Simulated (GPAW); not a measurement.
# C (Fd-3m): refractive index against wavelength

The refractive index of C (Fd-3m) below the direct gap (5.60 eV on the mesh) is read from one computed spectrum, n = √(Re ε).

Cell: a, b, c = 2.522, 2.522, 2.522 Å (primitive vectors), 2 atoms.

Method: GPAW 26.7.0, PBE, RPA, k-mesh 17×17×17, local fields up to 50 eV, Lorentzian half width 0.12 eV.

Launch of the response step: `OMP_NUM_THREADS=1 python df.py`. The run took 22 s, its band step included, on 1 thread of Arm Neoverse V1, with other jobs on the host.

| wavelength (nm) | photon energy E (eV) | n |
| --- | --- | --- |
| 700 | 1.771 | 2.4331 |
| 633 | 1.959 | 2.4399 |
| 532 | 2.331 | 2.4557 |
| 450 | 2.755 | 2.4782 |
| 405 | 3.061 | 2.4977 |
| 365 | 3.397 | ? |
| 308 | 4.025 | 2.5831 |

In the single-oscillator model n² − 1 = E₀E_d/(E₀² − E²), so 1/(n² − 1) = E₀/E_d − E²/(E₀E_d) is linear in E².

Working, on the rows shown:

| x = E² (eV²) | y = 1/(n² − 1) |
| --- | --- |
| 3.13716 | 0.203253 |
| 3.83641 | 0.201893 |
| 5.43137 | 0.198789 |
| 7.59115 | 0.194497 |
| 9.37179 | 0.190894 |
| 16.2043 | 0.176292 |

Means: x̄ = 7.5954, ȳ = 0.19427. Σ(x − x̄)(y − ȳ) = -0.2393, Σ(x − x̄)² = 116. Slope = -0.2393 / 116 = -0.002063; intercept = ȳ − slope · x̄ = 0.20994. Turned back into n, the line misses the rows shown by at most 0.0016.

Q: Fill in the last column of the withheld row.

A: At x = 11.538 the line gives y = 0.18613, that is 2.5244. The run gave 2.5228, so the interpolation is off by 0.0016, 1.1 % of the range in the table.

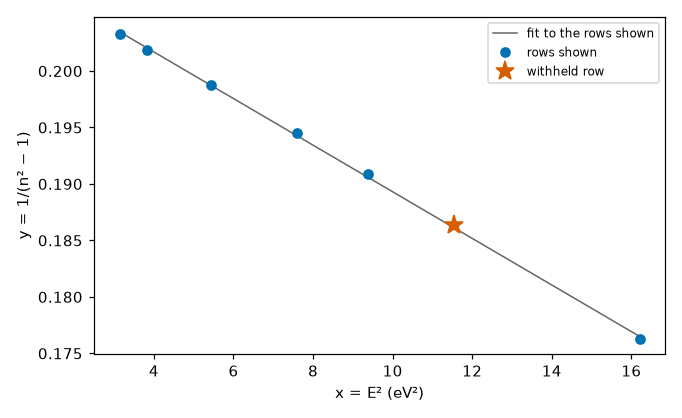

Refitted with all rows, the slope is -0.002056 and the intercept 0.20992. These give E₀ = √(intercept/−slope) = 10.10 eV and E_d = E₀/intercept = 48.1 eV; E₀ is 1.8 times the direct gap. The electronic limit at long wavelengths, without lattice vibrations, is n = √(1 + 1/intercept) = 2.401. Excitons are left out; PBE gaps are as a rule too small. The values come from a sum over the points of one k-mesh and carry its error, which grows as the direct gap shrinks. The local-field cutoff holds few shells of reciprocal vectors for this small cell, so ε∞ can read a few per cent high.
